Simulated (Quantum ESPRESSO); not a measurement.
**FeAgO2: parallel and opposed starts**

Wanted: the moments of FeAgO2 and the energy of each order that was tried.

Main program and level: Quantum ESPRESSO 7.5; PBEsol; plane waves with GBRV 1.5 PBEsol potentials, no spin-orbit coupling.

## Step 1: Starting point

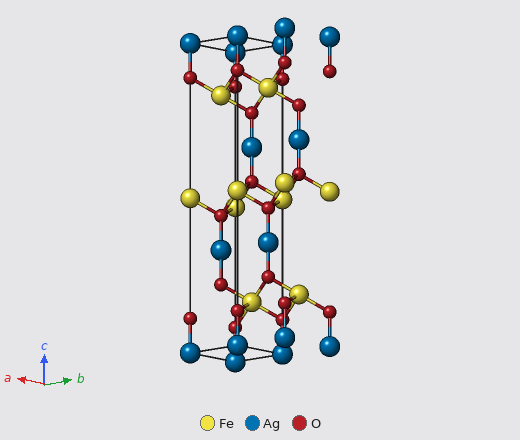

The cell as given, from a free direction (iron yellow, silver blue, oxygen red). 1×2×1 cells are drawn. This picture shows the conventional cell, with its axes. Some periodic images of atoms are drawn too.

The cell comes from the Crystallography Open Database.

## Step 2: Run 1, typed as ferro +

The signs are those of the starting moments on the seeded atoms, the atoms that are given a moment.

Input file pw.in:

```
&CONTROL
  calculation = 'scf'
  prefix = 'pwscf'
  outdir = './tmp'
  pseudo_dir = './pseudo'
  disk_io = 'nowf'
/
&SYSTEM
  ibrav = 0
  celldm(1) = 8
  nat = 4
  ntyp = 3
  ecutwfc = 40
  ecutrho = 280
  nbnd = 34
  occupations = 'smearing'
  smearing = 'fd'
  degauss = 0.00367493
  nspin = 2
  starting_magnetization(1) = 0.25
  starting_magnetization(2) = 0
  starting_magnetization(3) = 0
/
&ELECTRONS
  conv_thr = 8d-09
  electron_maxstep = 150
  mixing_beta = 0.3
/
ATOMIC_SPECIES
Fe     55.8450 fe_pbesol_v1.5.uspp.F.UPF
Ag    107.8682 ag_pbesol_v1.4.uspp.F.UPF
O      15.9990 o_pbesol_v1.2.uspp.F.UPF
CELL_PARAMETERS alat
   0.3589416665844    0.2072350678147    1.4637503607076
  -0.3589416665844    0.2072350678147    1.4637503607076
   0.0000000000000   -0.4144701356531    1.4637503607076
ATOMIC_POSITIONS crystal
Fe      0.5000000000    0.5000000000    0.5000000000
Ag      0.0000000000    0.0000000000    0.0000000000
O       0.1112000000    0.1112000000    0.1112000000
O       0.8888000000    0.8888000000    0.8888000000
K_POINTS automatic
8 8 8 0 0 0
```

On the command line:

```console
> OMP_NUM_THREADS=1 mpirun -n 4 pw.x -nk 4 -in pw.in > pw.out
```

What it wrote:

```text
Program PWSCF v.7.5 starts

     Message from routine setup:
     using ibrav=0 with symmetry is DISCOURAGED, use correct ibrav instead

     K-points division:     npool     =       4
     Subspace diagonalization in iterative solution of the eigenvalue problem:

     G-vector sticks info
     --------------------
     sticks:   dense  smooth     PW     G-vecs:    dense   smooth      PW
     Sum        1513     865    297                26475    11465    2301

     Using Slab Decomposition

     bravais-lattice index     =            0
     lattice parameter (alat)  =       8.0000  a.u.
     unit-cell volume          =     334.4840 (a.u.)^3
     number of atoms/cell      =            4
     number of atomic types    =            3
     number of electrons       =        47.00
     number of Kohn-Sham states=           34
     kinetic-energy cutoff     =      40.0000  Ry
     charge density cutoff     =     280.0000  Ry
     scf convergence threshold =      8.0E-09
     mixing beta               =       0.3000
     number of iterations used =            8  plain     mixing
     Exchange-correlation= SLA  PW   PSX  PSC
                           (   1   4  10   8   0   0   0)

     celldm(1)=   8.000000  celldm(2)=   0.000000  celldm(3)=   0.000000
     celldm(4)=   0.000000  celldm(5)=   0.000000  celldm(6)=   0.000000

     crystal axes: (cart. coord. in units of alat)
               a(1) = (   0.358942   0.207235   1.463750 )
               a(2) = (  -0.358942   0.207235   1.463750 )
               a(3) = (   0.000000  -0.414470   1.463750 )

     reciprocal axes: (cart. coord. in units 2 pi/alat)
               b(1) = (  1.392984  0.804240  0.227726 )
               b(2) = ( -1.392984  0.804240  0.227726 )
               b(3) = (  0.000000 -1.608479  0.227726 )

     PseudoPot. # 1 for Fe read from file:
     fe_pbesol_v1.5.uspp.F.UPF
     Pseudo is Ultrasoft + core correction, Zval = 16.0
     Generated by new atomic code, or converted to UPF format
     Using radial grid of  861 points,  6 beta functions with:
                l(1) =   0
                l(2) =   0
                l(3) =   1
                l(4) =   1
                l(5) =   2
                l(6) =   2
     Q(r) pseudized with  8 coefficients,  rinner =    1.000   1.000   1.000
                                                       1.000   1.000

     PseudoPot. # 2 for Ag read from file:
     ag_pbesol_v1.4.uspp.F.UPF
     Pseudo is Ultrasoft + core correction, Zval = 19.0
     Generated by new atomic code, or converted to UPF format
     Using radial grid of  887 points,  6 beta functions with:
                l(1) =   0
                l(2) =   0
                l(3) =   1
                l(4) =   1
                l(5) =   2
                l(6) =   2
     Q(r) pseudized with  6 coefficients,  rinner =    1.300   1.300   1.300
                                                       1.300   1.300

     PseudoPot. # 3 for O  read from file:
     o_pbesol_v1.2.uspp.F.UPF
     Pseudo is Ultrasoft + core correction, Zval =  6.0
     Generated by new atomic code, or converted to UPF format
     Using radial grid of  737 points,  5 beta functions with:
                l(1) =   0
                l(2) =   0
                l(3) =   1
                l(4) =   1
                l(5) =   2
     Q(r) pseudized with  8 coefficients,  rinner =    0.900   0.900   0.900
                                                       0.900   0.900

     atomic species   valence    mass     pseudopotential
     Fe               16.00    55.84500     Fe( 1.00)
     Ag               19.00   107.86820     Ag( 1.00)
     O                 6.00    15.99900     O ( 1.00)

     Starting magnetic structure
     atomic species   magnetization
     Fe              0.250
     Ag              0.000
     O               0.000

     12 Sym. Ops., with inversion, found

   Cartesian axes

     site n.     atom                  positions (alat units)
         1        Fe     tau(   1) = (   0.0000000  -0.0000000   2.1956255  )
         2        Ag     tau(   2) = (   0.0000000   0.0000000   0.0000000  )
         3        O      tau(   3) = (  -0.0000000  -0.0000000   0.4883071  )
         4        O      tau(   4) = (  -0.0000000  -0.0000000   3.9029440  )

     number of k points=    65  Fermi-Dirac smearing, width (Ry)=  0.0037
                       cart. coord. in units 2pi/alat
        k(    1) = (   0.0000000   0.0000000   0.0000000), wk =   0.0019531
        k(    2) = (   0.0000000  -0.2010599   0.0284657), wk =   0.0117188
        k(    3) = (   0.0000000  -0.4021198   0.0569314), wk =   0.0117188
        k(    4) = (   0.0000000  -0.6031798   0.0853971), wk =   0.0117188
        k(    5) = (   0.0000000   0.8042397  -0.1138628), wk =   0.0058594
        [... 60 further k-points ...]

     Dense  grid:    26475 G-vectors     FFT dimensions: (  72,  72,  72)

     Smooth grid:    11465 G-vectors     FFT dimensions: (  50,  50,  50)

     Check: negative core charge=   -0.000025
     Generating pointlists ...
     new r_m :   0.1983 (alat units)  1.5864 (a.u.) for type    1
     new r_m :   0.2014 (alat units)  1.6114 (a.u.) for type    2
     new r_m :   0.1983 (alat units)  1.5864 (a.u.) for type    3

     Initial potential from superposition of free atoms

     starting charge      45.4999, renormalised to      47.0000
     Starting wfcs are   34 randomized atomic wfcs

     Self-consistent Calculation

     iteration #  1     ecut=    40.00 Ry     beta= 0.30
     Davidson diagonalization with overlap
     ethr =  1.00E-02,  avg # of iterations =  5.4

     total energy              =    -592.34349429 Ry
     estimated scf accuracy    <      41.77203904 Ry

     total magnetization       =     0.15 Bohr mag/cell
     absolute magnetization    =     0.45 Bohr mag/cell

     iteration #  2     ecut=    40.00 Ry     beta= 0.30
     Davidson diagonalization with overlap
     ethr =  1.00E-02,  avg # of iterations =  4.4

     total energy              =    -606.62369242 Ry
     estimated scf accuracy    <      98.36229496 Ry

     total magnetization       =     0.09 Bohr mag/cell
     absolute magnetization    =     0.14 Bohr mag/cell

     iteration #  3     ecut=    40.00 Ry     beta= 0.30
     Davidson diagonalization with overlap
     ethr =  1.00E-02,  avg # of iterations =  4.3

     total energy              =    -609.50994232 Ry
     estimated scf accuracy    <      12.29041472 Ry

     total magnetization       =     2.54 Bohr mag/cell
     absolute magnetization    =     2.60 Bohr mag/cell

     [... further iterations left out ...]

     iteration # 19     ecut=    40.00 Ry     beta= 0.30
     Davidson diagonalization with overlap
     ethr =  9.15E-08,  avg # of iterations =  1.6

     total energy              =    -610.14192292 Ry
     estimated scf accuracy    <       0.00000142 Ry

     total magnetization       =     4.73 Bohr mag/cell
     absolute magnetization    =     4.74 Bohr mag/cell

     iteration # 20     ecut=    40.00 Ry     beta= 0.30
     Davidson diagonalization with overlap
     ethr =  3.02E-09,  avg # of iterations =  2.0

     total energy              =    -610.14192312 Ry
     estimated scf accuracy    <       0.00000020 Ry

     total magnetization       =     4.73 Bohr mag/cell
     absolute magnetization    =     4.73 Bohr mag/cell

     iteration # 21     ecut=    40.00 Ry     beta= 0.30
     Davidson diagonalization with overlap
     ethr =  4.34E-10,  avg # of iterations =  2.0

     total energy              =    -610.14192334 Ry
     estimated scf accuracy    <       0.00000007 Ry

     total magnetization       =     4.73 Bohr mag/cell
     absolute magnetization    =     4.73 Bohr mag/cell

     iteration # 22     ecut=    40.00 Ry     beta= 0.30
     Davidson diagonalization with overlap
     ethr =  1.46E-10,  avg # of iterations =  2.0

     Magnetic moment per site  (integrated on atomic sphere of radius R)
     atom   1 (R=0.198)  charge= 13.1459  magn=  3.6850
     atom   2 (R=0.201)  charge= 15.3436  magn=  0.0506
     atom   3 (R=0.198)  charge=  5.5347  magn=  0.2919
     atom   4 (R=0.198)  charge=  5.5347  magn=  0.2919

     End of self-consistent calculation

     Number of k-points >= 100: set verbosity='high' to print the bands.

     the Fermi energy is    11.7622 ev

!    total energy              =    -610.14192339 Ry
     estimated scf accuracy    <          6.9E-10 Ry
     smearing contrib. (-TS)   =      -0.00154724 Ry
     internal energy E=F+TS    =    -610.14037615 Ry

     The total energy is F=E-TS. E is the sum of the following terms:
     one-electron contribution =    -318.68355161 Ry
     hartree contribution      =     180.55792351 Ry
     xc contribution           =     -71.94304120 Ry
     ewald contribution        =    -400.07170684 Ry

     total magnetization       =     4.73 Bohr mag/cell
     absolute magnetization    =     4.73 Bohr mag/cell

     convergence has been achieved in  22 iterations

=------------------------------------------------------------------------------=
   JOB DONE.
=------------------------------------------------------------------------------=
```

Wall time 2.8 min (4 MPI ranks of Arm Neoverse V2, shared host); peak memory 0.54 GiB; 11 min of CPU time.

Spin moment in the atom's sphere by atom:

```tsv
atom	spin moment in the atom's sphere (μB)
Fe1	3.69
Ag2	0.05
O3	0.29
O4	0.29
```

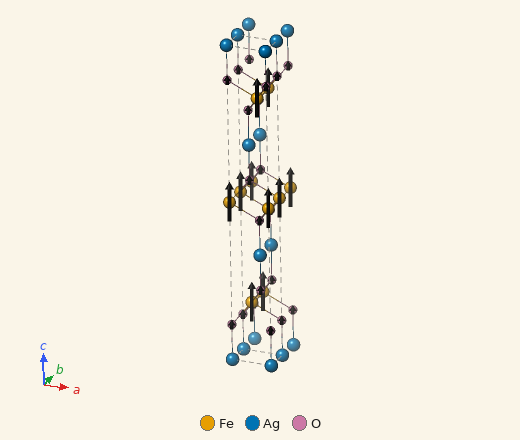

Spin moment in the atom's sphere as arrows, the longest 3.69 μB. Up and down stand for the sign. Arrows give size and sign along the axis of quantisation, drawn up and down the page. Each arrow also spans its atom, so small moments look longer than they are. 1×2×1 conventional cells are drawn. Some periodic images of atoms are drawn too.

Read from the output:

* smearing term TS: 0.02105 eV
* magnetization: 4.729 μB
* absolute magnetization: 4.732 μB
* final state: ferromagnetic

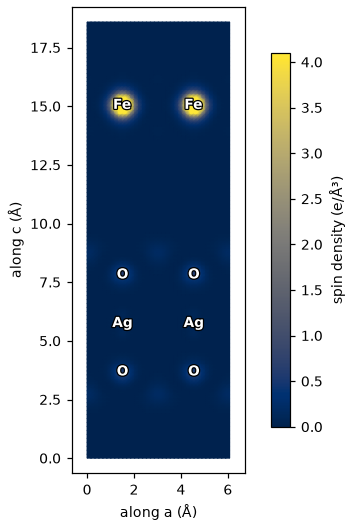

Spin density in the ac plane of the conventional cell at fractional y = 0.000, with atoms of Fe and Ag and O within 0.2 Å of it. The map starts off the cell's origin, so that atoms lie inside it.

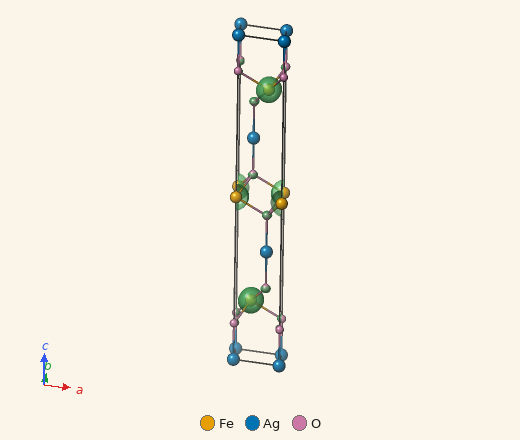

Surface of spin density = 0.46 e/Å³, which holds about 70 % of the integral of its size.

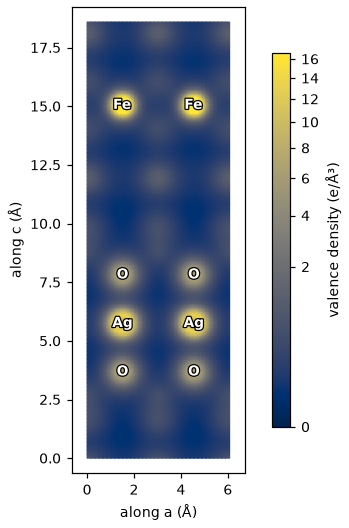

Valence density in the ac plane of the conventional cell at fractional y = 0.000, with atoms of Fe and Ag and O within 0.2 Å of it. It is the smooth field of the valence electrons, not physical close to the nuclei. The map starts off the cell's origin, so that atoms lie inside it. The colour scale is stretched toward low values.

(Part 1 of 2 ends here.)

[Logs and program files are shortened in this print: banners, set-up blocks, solver, clock and traceback lines can be left out without a mark of their own.]

[Logs are printed without paths, hosts, clocks, repeated set-up lines and the standing remarks that a program may print on its own settings, such as how far it seeks lower states.]

[Hosts, paths, dates, database ids (printed as entryN), source tags and the programs' standing remarks are cut or masked in the printed files.]

[Where a cell is said to come from a database of computed structures, the database is the Materials Project.]
